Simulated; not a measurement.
**Molecular dynamics of C₇H₉N (part 1 of 2)**

- system: C₇H₉N, SMILES N#CC1C=CCCC1
- method: RKS PBE/6-31G*

The geometry comes from this level: PBE0-D4/def2-TZVP. Figures and captions count atoms from 1; the log counts them from 0 in places.

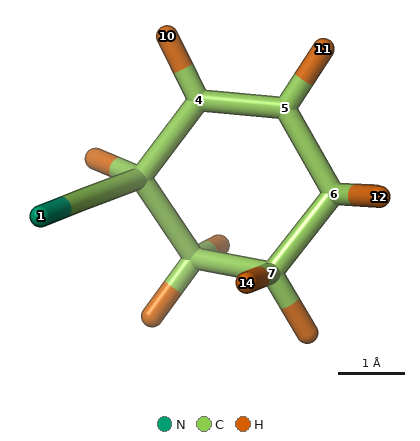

*The starting structure (stick view, seen on its broad side; atoms are numbered from 1 in the order of the input).*

Bond lengths as drawn: C–C 1.33 to 1.53 Å, C–H 1.08 to 1.10 Å and C–N 1.15 Å.

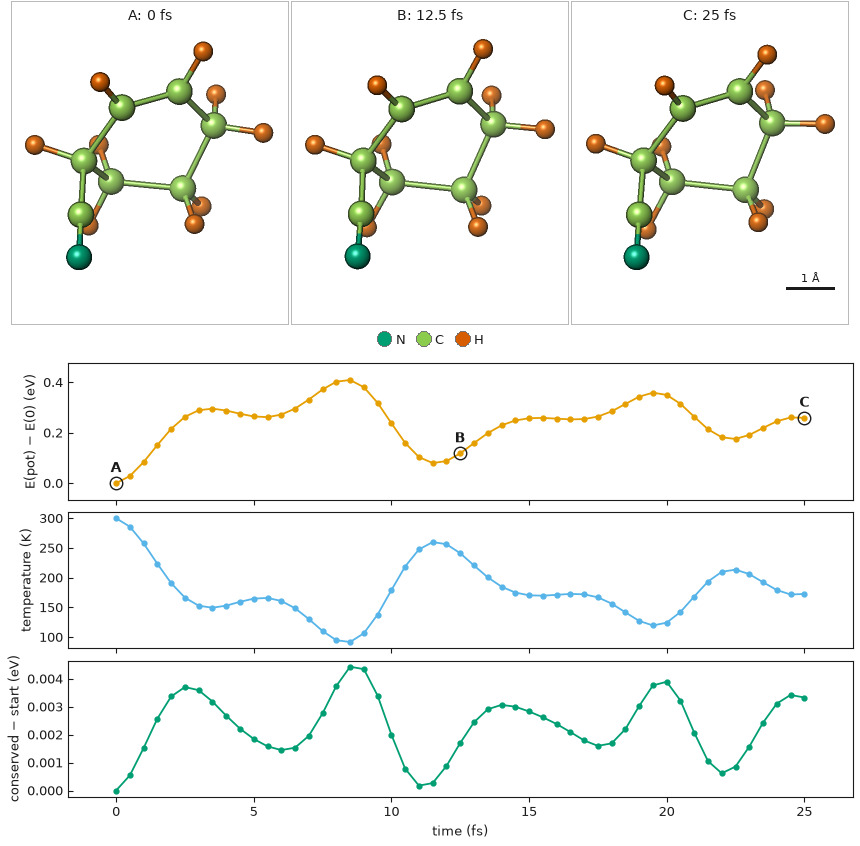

*Frames of the molecular dynamics (ball-and-stick, seen at a tilt) above the curves, on which the letters mark them.*

The trajectory kept here has 51 frames over 25 fs. The temperature starts at 300 K, ranges from 92 to 300 K and averages 175 K over the second half. The potential energy ends 0.259 eV above its first value. The conserved quantity stays within 0.0044 eV. After an unweighted best fit of the last frame on the first, the root-mean-square displacement is 0.12 Å, and H13 has moved furthest (0.22 Å).

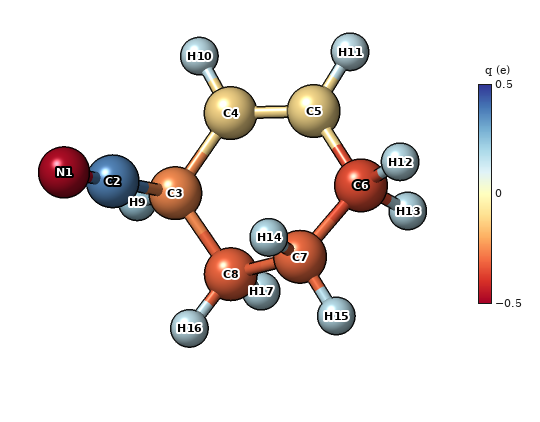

*Mulliken charges, as the colour of each atom (ball-and-stick view, seen at a tilt; atoms are numbered from 1 in the order of the input).*

By element: N −0.47, C −0.34 to +0.37 and H +0.15 to +0.21 e.

The input that produced these results follows, with the program's output.

### The input
```yaml
crystal:
  periodic: [false, false, false]
  atoms:
    - {symbol: N, position_ang: [0.641059, -2.412398, 2.140252]}
    - {symbol: C, position_ang: [0.857104, -1.475487, 1.509129]}
    - {symbol: C, position_ang: [1.112342, -0.280065, 0.705982]}
    - {symbol: C, position_ang: [1.139446, -0.635964, -0.760448]}
    - {symbol: C, position_ang: [0.179248, -0.276396, -1.602501]}
    - {symbol: C, position_ang: [-1.053667, 0.467029, -1.201859]}
    - {symbol: C, position_ang: [-1.237916, 0.507455, 0.308110]}
    - {symbol: C, position_ang: [0.078216, 0.813016, 1.001637]}
    - {symbol: H, position_ang: [2.106006, 0.078061, 0.999941]}
    - {symbol: H, position_ang: [1.994273, -1.205542, -1.108825]}
    - {symbol: H, position_ang: [0.283770, -0.535588, -2.652330]}
    - {symbol: H, position_ang: [-1.924071, 0.006302, -1.679953]}
    - {symbol: H, position_ang: [-1.002699, 1.485906, -1.608903]}
    - {symbol: H, position_ang: [-1.609448, -0.461311, 0.658849]}
    - {symbol: H, position_ang: [-1.991009, 1.250769, 0.579627]}
    - {symbol: H, position_ang: [-0.055637, 0.914103, 2.080370]}
    - {symbol: H, position_ang: [0.482984, 1.760111, 0.630913]}
basis:
  gaussian: {orbitals: "6-31G*"}
hamiltonian: {xc: {name: PBE}}
md: {timestep: 0.5 fs, n_steps: 50, ensemble: nvt_nose_hoover, temperature: 300, initial_velocities: maxwell_boltzmann, seed: 200}
```

Launched with:
```bash
dft run in.yaml --threads 2 --pin off --events-out ev --progress --plain --max-ram 20480MiB --backend cpu
```

### Output
```
Functional definition: PBE
  name "PBE"
  cite "Perdew, Burke & Ernzerhof, Phys. Rev. Lett. 77, 3865 (1996) doi:10.1103/PhysRevLett.77.3865"
  parent pbe
  parameter kappa = 0.804
  parameter beta = 0.06672455060314922
  exchange = pbe_x(kappa = kappa, mu = beta*pi^2/3)
  correlation = pbe_c(beta = beta)
1721 factors; their error is unknown
mean field evaluation 1: about -8869.9622 eV, gradient 7.4e1 eV
mean field evaluation 2: about -8850.0947 eV, gradient 1.2e2 eV
mean field evaluation 4: about -8883.0154 eV, gradient 1.1e1 eV
mean field evaluation 8: about -8883.2840 eV, gradient 3.9e-1 eV
mean field evaluation 16: about -8883.1496 eV, gradient 5.1e-3 eV
mean field -8883.14963090 eV, -326.4497277204 hartree, gradient 2.6e-5 eV, S^2 0.000000; 0 other end points of the search recorded, 0 dependent functions left out
the calculation of the forces begins
reference -8883.14965631 eV, -326.4497286541 hartree; 29, 29 occupied and 109, 109 virtual orbitals, 1721 factors
md step     0: t =     0.00 fs  T =   300.0 K  F+E_penalty+E_count = -8883.14963090 eV  E_kin = 0.581670 eV  conserved = -8882.56796090 eV  (31 SCF iters)
these checks for a lower state are left out or cut short: starts, cluster_reference, orbital_swaps, neighbouring_geometries, increment
1721 factors; their error is unknown
mean field -8883.12140505 eV, -326.4486904398 hartree, gradient 2.4e-5 eV, S^2 0.000000; 0 other end points of the search recorded, 0 dependent functions left out
the calculation of the forces begins
reference -8883.12143046 eV, -326.4486913733 hartree; 29, 29 occupied and 109, 109 virtual orbitals, 1721 factors
md step     1: t =     0.50 fs  T =   285.7 K  F+E_penalty+E_count = -8883.12140505 eV  E_kin = 0.553987 eV  conserved = -8882.56741788 eV  (33 SCF iters)
[... from here on the SCF iterations and repeated set-up lines of each step are left out, up to the last step ...]
md step     2: t =     1.00 fs  T =   257.7 K  F+E_penalty+E_count = -8883.06601753 eV  E_kin = 0.499579 eV  conserved = -8882.56643984 eV  (33 SCF iters)
md step     3: t =     1.50 fs  T =   223.3 K  F+E_penalty+E_count = -8882.99829362 eV  E_kin = 0.432913 eV  conserved = -8882.56538710 eV  (33 SCF iters)
md step     4: t =     2.00 fs  T =   190.7 K  F+E_penalty+E_count = -8882.93441183 eV  E_kin = 0.369831 eV  conserved = -8882.56459586 eV  (34 SCF iters)
md step     5: t =     2.50 fs  T =   166.3 K  F+E_penalty+E_count = -8882.88668847 eV  E_kin = 0.322460 eV  conserved = -8882.56425820 eV  (34 SCF iters)
md step     6: t =     3.00 fs  T =   152.8 K  F+E_penalty+E_count = -8882.86051867 eV  E_kin = 0.296197 eV  conserved = -8882.56437097 eV  (34 SCF iters)
md step     7: t =     3.50 fs  T =   149.4 K  F+E_penalty+E_count = -8882.85428993 eV  E_kin = 0.289586 eV  conserved = -8882.56477815 eV  (35 SCF iters)
md step     8: t =     4.00 fs  T =   152.9 K  F+E_penalty+E_count = -8882.86164767 eV  E_kin = 0.296472 eV  conserved = -8882.56528303 eV  (33 SCF iters)
md step     9: t =     4.50 fs  T =   159.3 K  F+E_penalty+E_count = -8882.87448657 eV  E_kin = 0.308889 eV  conserved = -8882.56574683 eV  (33 SCF iters)
md step    10: t =     5.00 fs  T =   164.7 K  F+E_penalty+E_count = -8882.88520009 eV  E_kin = 0.319284 eV  conserved = -8882.56611521 eV  (34 SCF iters)
md step    11: t =     5.50 fs  T =   165.9 K  F+E_penalty+E_count = -8882.88772570 eV  E_kin = 0.321603 eV  conserved = -8882.56638010 eV  (34 SCF iters)
md step    12: t =     6.00 fs  T =   160.8 K  F+E_penalty+E_count = -8882.87790122 eV  E_kin = 0.311710 eV  conserved = -8882.56651394 eV  (34 SCF iters)
md step    13: t =     6.50 fs  T =   148.5 K  F+E_penalty+E_count = -8882.85404242 eV  E_kin = 0.288005 eV  conserved = -8882.56642926 eV  (34 SCF iters)
md step    14: t =     7.00 fs  T =   130.4 K  F+E_penalty+E_count = -8882.81828966 eV  E_kin = 0.252745 eV  conserved = -8882.56600450 eV  (35 SCF iters)
md step    15: t =     7.50 fs  T =   110.2 K  F+E_penalty+E_count = -8882.77825574 eV  E_kin = 0.213581 eV  conserved = -8882.56520057 eV  (35 SCF iters)
md step    16: t =     8.00 fs  T =    94.7 K  F+E_penalty+E_count = -8882.74721375 eV  E_kin = 0.183582 eV  conserved = -8882.56421960 eV  (35 SCF iters)
md step    17: t =     8.50 fs  T =    91.7 K  F+E_penalty+E_count = -8882.74065478 eV  E_kin = 0.177774 eV  conserved = -8882.56353207 eV  (35 SCF iters)
md step    18: t =     9.00 fs  T =   106.4 K  F+E_penalty+E_count = -8882.76910505 eV  E_kin = 0.206213 eV  conserved = -8882.56361726 eV  (53 SCF iters)
md step    19: t =     9.50 fs  T =   137.9 K  F+E_penalty+E_count = -8882.83111067 eV  E_kin = 0.267368 eV  conserved = -8882.56456640 eV  (34 SCF iters)
md step    20: t =    10.00 fs  T =   179.0 K  F+E_penalty+E_count = -8882.91200699 eV  E_kin = 0.347005 eV  conserved = -8882.56596112 eV  (34 SCF iters)
md step    21: t =    10.50 fs  T =   218.7 K  F+E_penalty+E_count = -8882.99012638 eV  E_kin = 0.424086 eV  conserved = -8882.56717864 eV  (34 SCF iters)
md step    22: t =    11.00 fs  T =   247.4 K  F+E_penalty+E_count = -8883.04616089 eV  E_kin = 0.479728 eV  conserved = -8882.56778590 eV  (34 SCF iters)
md step    23: t =    11.50 fs  T =   259.9 K  F+E_penalty+E_count = -8883.06994208 eV  E_kin = 0.503841 eV  conserved = -8882.56769386 eV  (35 SCF iters)
md step    24: t =    12.00 fs  T =   256.3 K  F+E_penalty+E_count = -8883.06211345 eV  E_kin = 0.496869 eV  conserved = -8882.56708367 eV  (34 SCF iters)
md step    25: t =    12.50 fs  T =   241.1 K  F+E_penalty+E_count = -8883.03156828 eV  E_kin = 0.467389 eV  conserved = -8882.56626020 eV  (34 SCF iters)
md step    26: t =    13.00 fs  T =   220.5 K  F+E_penalty+E_count = -8882.99081128 eV  E_kin = 0.427600 eV  conserved = -8882.56552051 eV  (34 SCF iters)
md step    27: t =    13.50 fs  T =   200.5 K  F+E_penalty+E_count = -8882.95132566 eV  E_kin = 0.388795 eV  conserved = -8882.56505436 eV  (34 SCF iters)
md step    28: t =    14.00 fs  T =   184.8 K  F+E_penalty+E_count = -8882.92053944 eV  E_kin = 0.358369 eV  conserved = -8882.56489659 eV  (35 SCF iters)
md step    29: t =    14.50 fs  T =   174.9 K  F+E_penalty+E_count = -8882.90112604 eV  E_kin = 0.339086 eV  conserved = -8882.56496135 eV  (35 SCF iters)
md step    30: t =    15.00 fs  T =   170.3 K  F+E_penalty+E_count = -8882.89216962 eV  E_kin = 0.330154 eV  conserved = -8882.56513201 eV  (35 SCF iters)
md step    31: t =    15.50 fs  T =   169.6 K  F+E_penalty+E_count = -8882.89089287 eV  E_kin = 0.328868 eV  conserved = -8882.56534017 eV  (34 SCF iters)
md step    32: t =    16.00 fs  T =   171.1 K  F+E_penalty+E_count = -8882.89378241 eV  E_kin = 0.331724 eV  conserved = -8882.56558050 eV  (34 SCF iters)
md step    33: t =    16.50 fs  T =   172.6 K  F+E_penalty+E_count = -8882.89684512 eV  E_kin = 0.334716 eV  conserved = -8882.56586735 eV  (34 SCF iters)
md step    34: t =    17.00 fs  T =   172.0 K  F+E_penalty+E_count = -8882.89560078 eV  E_kin = 0.333395 eV  conserved = -8882.56616824 eV  (34 SCF iters)
md step    35: t =    17.50 fs  T =   166.9 K  F+E_penalty+E_count = -8882.88573874 eV  E_kin = 0.323564 eV  conserved = -8882.56636410 eV  (34 SCF iters)
md step    36: t =    18.00 fs  T =   156.3 K  F+E_penalty+E_count = -8882.86498347 eV  E_kin = 0.303125 eV  conserved = -8882.56627263 eV  (34 SCF iters)
md step    37: t =    18.50 fs  T =   141.6 K  F+E_penalty+E_count = -8882.83573018 eV  E_kin = 0.274593 eV  conserved = -8882.56576415 eV  (35 SCF iters)
md step    38: t =    19.00 fs  T =   127.2 K  F+E_penalty+E_count = -8882.80667307 eV  E_kin = 0.246563 eV  conserved = -8882.56493761 eV  (35 SCF iters)
md step    39: t =    19.50 fs  T =   119.5 K  F+E_penalty+E_count = -8882.79093102 eV  E_kin = 0.231747 eV  conserved = -8882.56420142 eV  (35 SCF iters)
md step    40: t =    20.00 fs  T =   124.2 K  F+E_penalty+E_count = -8882.79975702 eV  E_kin = 0.240900 eV  conserved = -8882.56406937 eV  (35 SCF iters)
md step    41: t =    20.50 fs  T =   142.2 K  F+E_penalty+E_count = -8882.83500334 eV  E_kin = 0.275696 eV  conserved = -8882.56474119 eV  (35 SCF iters)
md step    42: t =    21.00 fs  T =   168.2 K  F+E_penalty+E_count = -8882.88630259 eV  E_kin = 0.326113 eV  conserved = -8882.56588929 eV  (34 SCF iters)
md step    43: t =    21.50 fs  T =   193.4 K  F+E_penalty+E_count = -8882.93591276 eV  E_kin = 0.375023 eV  conserved = -8882.56690780 eV  (34 SCF iters)
md step    44: t =    22.00 fs  T =   209.8 K  F+E_penalty+E_count = -8882.96773315 eV  E_kin = 0.406769 eV  conserved = -8882.56734393 eV  (34 SCF iters)
md step    45: t =    22.50 fs  T =   213.5 K  F+E_penalty+E_count = -8882.97430711 eV  E_kin = 0.413968 eV  conserved = -8882.56710484 eV  (35 SCF iters)
md step    46: t =    23.00 fs  T =   205.9 K  F+E_penalty+E_count = -8882.95854777 eV  E_kin = 0.399311 eV  conserved = -8882.56639112 eV  (35 SCF iters)
md step    47: t =    23.50 fs  T =   192.3 K  F+E_penalty+E_count = -8882.93089288 eV  E_kin = 0.372889 eV  conserved = -8882.56553435 eV  (35 SCF iters)
md step    48: t =    24.00 fs  T =   179.1 K  F+E_penalty+E_count = -8882.90427509 eV  E_kin = 0.347312 eV  conserved = -8882.56485104 eV  (34 SCF iters)
md step    49: t =    24.50 fs  T =   171.7 K  F+E_penalty+E_count = -8882.88918982 eV  E_kin = 0.332882 eV  conserved = -8882.56454086 eV  (54 SCF iters)
these checks for a lower state are left out or cut short: starts, cluster_reference, orbital_swaps, neighbouring_geometries, increment
1721 factors; their error is unknown
mean field -8882.89051679 eV, -326.4402054526 hartree, gradient 1.3e-5 eV, S^2 0.000000; 0 other end points of the search recorded, 0 dependent functions left out
the calculation of the forces begins
reference -8882.89054231 eV, -326.4402063904 hartree; 29, 29 occupied and 109, 109 virtual orbitals, 1721 factors
1721 factors; their error is unknown
mean field evaluation 448: about -8882.8905 eV, gradient 5.7e-3 eV
mean field -8882.89051679 eV, -326.4402054526 hartree, gradient 1.3e-5 eV, S^2 0.000000; 1 other end points of the search recorded, 0 dependent functions left out
the calculation of the forces begins
reference -8882.89054231 eV, -326.4402063904 hartree; 29, 29 occupied and 109, 109 virtual orbitals, 1721 factors
md step    50: t =    25.00 fs  T =   172.5 K  F+E_penalty+E_count = -8882.89051679 eV  E_kin = 0.334462 eV  conserved = -8882.56463278 eV  (55 SCF iters)
Total energy: -8882.89054231 eV, -326.4402063904 hartree
Atom 0 at     0.704868    -2.479523     2.156291 Å, force     0.429156     2.710979    -1.615809 eV/Å
Atom 1 at     0.881374    -1.463651     1.531868 Å, force    -0.368149    -2.566140     1.613201 eV/Å
Atom 2 at     1.114065    -0.257340     0.708749 Å, force    -0.903357    -0.306152    -0.354330 eV/Å
Atom 3 at     1.126903    -0.693577    -0.763339 Å, force     0.517508    -0.267047     0.164935 eV/Å
Atom 4 at     0.175267    -0.297522    -1.612133 Å, force    -0.468946    -0.715189    -0.605514 eV/Å
Atom 5 at    -1.015652     0.528578    -1.219979 Å, force    -0.725431     0.050416    -0.297415 eV/Å
Atom 6 at    -1.313056     0.530816     0.303810 Å, force     1.990743    -1.858303    -0.613363 eV/Å
Atom 7 at     0.043861     0.849158     1.000487 Å, force    -0.779265    -0.336073     2.109141 eV/Å
Atom 8 at     2.083253     0.137041     0.978322 Å, force     0.835745     0.270172     0.242719 eV/Å
Atom 9 at     1.917738    -1.390017    -1.124427 Å, force    -0.243779     0.454038     0.438090 eV/Å
Atom 10 at     0.208116    -0.676511    -2.661467 Å, force     0.029598     0.345351     0.493523 eV/Å
Atom 11 at    -1.910012     0.213072    -1.825795 Å, force     0.434577     0.150101     0.387657 eV/Å
Atom 12 at    -0.764784     1.541246    -1.561684 Å, force    -0.294146     0.559939    -0.050212 eV/Å
Atom 13 at    -1.645676    -0.513449     0.576304 Å, force     0.149442     0.700265     0.029869 eV/Å
Atom 14 at    -2.067104     1.217330     0.595029 Å, force    -1.038309     0.995455     0.235961 eV/Å
Atom 15 at    -0.079112     0.950274     2.180548 Å, force     0.190108    -0.205448    -2.098705 eV/Å
Atom 16 at     0.393992     1.830565     0.646128 Å, force     0.244505     0.017635    -0.079750 eV/Å
Dipole moment:    -0.027071     0.707680    -0.493112 e Å
```

### Trajectory as extended XYZ (Å, eV, eV/Å), 13 of the 51 frames kept, from step=0 to step=50
```
17
Properties=species:S:1:pos:R:3:forces:R:3 step=0 time_fs=0.0 energy=-8883.14963 temperature=300.0
N     0.6411   -2.4124    2.1403   -0.5551  -2.4216   1.6209
C     0.8571   -1.4755    1.5091    0.4885   2.0349  -1.3694
C     1.1123   -0.2801    0.7060    0.0676  -0.0761   0.0359
C     1.1394   -0.6360   -0.7604    0.5020  -0.1847   0.3679
C     0.1792   -0.2764   -1.6025   -0.4607   0.1518  -0.4522
C    -1.0537    0.4670   -1.2019   -0.0059  -0.0232  -0.0483
C    -1.2379    0.5075    0.3081   -0.0681   0.0378   0.0191
C     0.0782    0.8130    1.0016   -0.0218   0.0583   0.0524
H     2.1060    0.0781    0.9999    0.3626   0.1603   0.1019
H     1.9943   -1.2055   -1.1088    0.3199  -0.2055  -0.1036
H     0.2838   -0.5356   -2.6523    0.0182  -0.0827  -0.3886
H    -1.9241    0.0063   -1.6800   -0.3237  -0.1357  -0.1783
H    -1.0027    1.4859   -1.6089   -0.0105   0.3595  -0.1474
H    -1.6094   -0.4613    0.6588   -0.1298  -0.3217   0.1238
H    -1.9910    1.2508    0.5796   -0.2757   0.2538   0.1000
H    -0.0556    0.9141    2.0804   -0.0428   0.0592   0.3795
H     0.4830    1.7601    0.6309    0.1354   0.3356  -0.1136
```

Timing: the run behind this (17 atoms in its input) took 2.5 min on 2 threads of AMD EPYC 7R13. The host was shared, and the program was a development build.
